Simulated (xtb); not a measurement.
# GFN1-xTB run of NH3 (ammonia)

We compute energy and forces of NH3 (ammonia). 

The calculation is run with xtb 6.7.1.

2 further runs of the same task are left out: 2 set aside as unsound or not needed.

**Measured values to compare with.**

From NIST CCCBDB, for the gas: dipole moment 1.47 D.

The results are compared with them further down.

**1. The system as given**

The species is NH3 (4 atoms), meant as a singlet with charge 0. SMILES: `N`. The coordinates come from a GFN2-xTB relaxation.

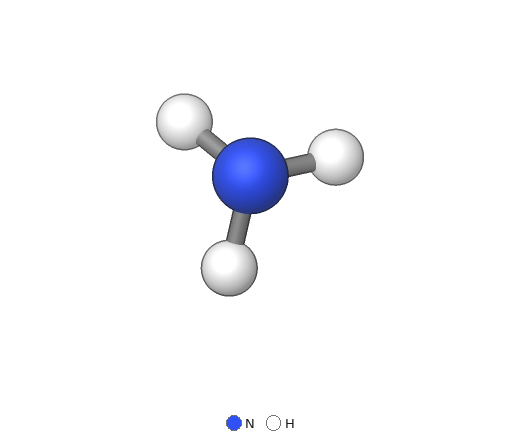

Viewed from a chosen angle; nitrogen blue, hydrogen white.

**2. Energy and gradient at GFN1-xTB**

Contents of input.xyz:

```xyz
4

N     -0.068160     0.242830     0.108060
H      0.491930    -0.300470     0.753380
H     -0.891960    -0.300620    -0.118350
H      0.468190     0.358250    -0.743090
```

Started as:

```
xtb --chrg 0 --json --grad --gfn1 -- input.xyz > out.txt
```

The program printed:

```text
* xtb version 6.7.1
   ID    Z sym.   atoms
    1    7 N      1
    2    1 H      2-4

           -------------------------------------------------
          |                Calculation Setup                |
           -------------------------------------------------

          program call               : xtb --chrg 0 --json --grad --gfn1 -- input.xyz
          coordinate file            : input.xyz
          omp threads                :                     1

########################################################################
[WARNING] Please study the warnings concerning your input carefully
-1- prog_main_parseArguments: The use of '--gfn1' is discouraged, please use '--gfn 1' next time
########################################################################

           -------------------------------------------------
          |                 G F N 1 - x T B                 |
           -------------------------------------------------

      * Hamiltonian:
        H0-scaling (s, p, d)           1.850000    2.250000    2.000000
        zeta-weighting                 0.000000
      * Dispersion:
        s8                             2.400000
        a1                             0.630000
        a2                             5.000000
        s9                             0.000000
      * Repulsion:
        kExp                           1.500000
        rExp                           1.000000
      * Coulomb:
        alpha                          2.000000
        third order                    atomic
        anisotropic                    false
      * Halogen bond correction:
        rad-scale                      1.300000
        damping                        0.440000

          ...................................................
          :                      SETUP                      :
          :.................................................:
          :  # basis functions                  10          :
          :  # atomic orbitals                  10          :
          :  # shells                            8          :
          :  # electrons                         8          :
          :  # halogen bonds                     0          :
          :  max. iterations                   250          :
          :  Hamiltonian                  GFN1-xTB          :
          :  restarted?                      false          :
          :  GBSA solvation                  false          :
          :  PC potential                    false          :
          :  electronic temp.          300.0000000     K    :
          :  accuracy                    1.0000000          :
          :  -> integral cutoff          0.2500000E+02      :
          :  -> integral neglect         0.1000000E-07      :
          :  -> SCF convergence          0.1000000E-05 Eh   :
          :  -> wf. convergence          0.2000000E-04 e    :
          :  Broyden damping             0.4000000          :
          :  net charge                          0          :
          :  unpaired electrons                  0          :
          ...................................................

 iter      E             dE          RMSdq      gap      omega  full diag
   1     -4.8821152 -0.488212E+01  0.538E+00    7.06       0.0  T
   2     -4.8843638 -0.224861E-02  0.326E+00    7.45       1.0  T
   3     -4.8846016 -0.237849E-03  0.382E-01    7.79       1.0  T
   4     -4.8847049 -0.103321E-03  0.106E-03    7.66      47.3  T
   5     -4.8847049 -0.498083E-09  0.794E-06    7.66    6296.9  T
   6     -4.8847049 -0.373035E-13  0.136E-06    7.66   36876.6  T

   *** convergence criteria satisfied after 6 iterations ***

         #    Occupation            Energy/Eh            Energy/eV
      -------------------------------------------------------------
         1        2.0000           -0.7377343             -20.0748
         2        2.0000           -0.5314704             -14.4620
         3        2.0000           -0.5314234             -14.4608
         4        2.0000           -0.4128041             -11.2330 (HOMO)
         5                         -0.1311318              -3.5683 (LUMO)
         6                         -0.0440201              -1.1978
         7                         -0.0440113              -1.1976
         8                          0.2767650               7.5312
         9                          0.2770746               7.5396
        10                          0.6835384              18.6000
      -------------------------------------------------------------
                  HL-Gap            0.2816723 Eh            7.6647 eV
             Fermi-level           -0.2719680 Eh           -7.4006 eV

 SCC (total)                   0 d,  0 h,  0 min,  0.002 sec
 SCC setup                      ...        0 min,  0.000 sec (  3.730%)
 Dispersion                     ...        0 min,  0.000 sec (  1.662%)
 classical contributions        ...        0 min,  0.000 sec (  1.135%)
 integral evaluation            ...        0 min,  0.000 sec ( 16.586%)
 iterations                     ...        0 min,  0.001 sec ( 41.422%)
 molecular gradient             ...        0 min,  0.000 sec ( 28.106%)
 printout                       ...        0 min,  0.000 sec (  5.879%)

         :::::::::::::::::::::::::::::::::::::::::::::::::::::
         ::                     SUMMARY                     ::
         :::::::::::::::::::::::::::::::::::::::::::::::::::::
         :: total energy              -4.830395662259 Eh    ::
         :: gradient norm              0.006678401502 Eh/a0 ::
         :: HOMO-LUMO gap              7.664693899888 eV    ::
         ::.................................................::
         :: SCC energy                -4.884704936615 Eh    ::
         :: -> electrostatic           0.020408376607 Eh    ::
         :: repulsion energy           0.054601824250 Eh    ::
         :: dispersion energy         -0.000292549894 Eh    ::
         :: halogen bond corr.         0.000000000000 Eh    ::
         :: add. restraining           0.000000000000 Eh    ::
         :: total charge               0.000000000000 e     ::
         :::::::::::::::::::::::::::::::::::::::::::::::::::::

           -------------------------------------------------
          |                Property Printout                |
           -------------------------------------------------

    * Orbital Energies and Occupations

         #    Occupation            Energy/Eh            Energy/eV
      -------------------------------------------------------------
         1        2.0000           -0.7377343             -20.0748
         2        2.0000           -0.5314704             -14.4620
         3        2.0000           -0.5314234             -14.4608
         4        2.0000           -0.4128041             -11.2330 (HOMO)
         5                         -0.1311318              -3.5683 (LUMO)
         6                         -0.0440201              -1.1978
         7                         -0.0440113              -1.1976
         8                          0.2767650               7.5312
         9                          0.2770746               7.5396
        10                          0.6835384              18.6000
      -------------------------------------------------------------
                  HL-Gap            0.2816723 Eh            7.6647 eV
             Fermi-level           -0.2719680 Eh           -7.4006 eV

  Mulliken/CM5 charges         n(s)   n(p)   n(d)
     1N    -0.56954 -1.11671   1.449  4.121  0.000
     2H     0.18985  0.37224   0.810  0.000  0.000
     3H     0.18987  0.37227   0.810  0.000  0.000
     4H     0.18982  0.37219   0.810  0.000  0.000

Wiberg/Mayer (AO) data.
largest (>0.10) Wiberg bond orders for each atom

 ---------------------------------------------------------------------------
     #   Z sym  total        # sym  WBO       # sym  WBO       # sym  WBO
 ---------------------------------------------------------------------------
     1   7 N    2.897 --     4 H    0.966     2 H    0.966     3 H    0.966
     2   1 H    0.968 --     1 N    0.966
     3   1 H    0.968 --     1 N    0.966
     4   1 H    0.968 --     1 N    0.966
 ---------------------------------------------------------------------------

Topologies differ in total number of bonds
Writing topology from bond orders to xtbtopo.mol

 dipole moment from electron density (au)
     X       Y       Z
   0.2041  -0.7278  -0.3238  total (Debye):    2.090

           -------------------------------------------------
          | TOTAL ENERGY               -4.830395662259 Eh   |
          | GRADIENT NORM               0.006678401502 Eh/α |
          | HOMO-LUMO GAP               7.664693899888 eV   |
           -------------------------------------------------

------------------------------------------------------------------------
------------------------------------------------------------------------
 total:
 * wall-time:     0 d,  0 h,  0 min,  0.007 sec
 *  cpu-time:     0 d,  0 h,  0 min,  0.007 sec
 * ratio c/w:     0.998 speedup
 SCF:
 * wall-time:     0 d,  0 h,  0 min,  0.002 sec
 *  cpu-time:     0 d,  0 h,  0 min,  0.002 sec
 * ratio c/w:     0.992 speedup
```

Standard error:

```text
normal termination of xtb
```

Wall time 0.03 s (1 thread of Intel Xeon Platinum 8259CL at 2.50GHz (Skylake/Cascade Lake), shared host).

**3. Outcome**

Level: GFN1-xTB.

| quantity | value |
| --- | --- |
| total energy | -4.83040 Eh |
| dipole moment | 2.09 D |
| HOMO energy | -11.23 eV |
| LUMO energy | -3.57 eV |
| HOMO–LUMO gap | 7.66 eV |
| dispersion energy | -0.77 kJ/mol |
| largest force on an atom | 0.270 eV/Å |

**Reading.** The largest force is 0.27 eV/Å: the shape isn't a stationary point for this species at this level. The measured dipole moment is 1.47 D (NIST CCCBDB); the computed value is 0.62 D (42 %) too high.
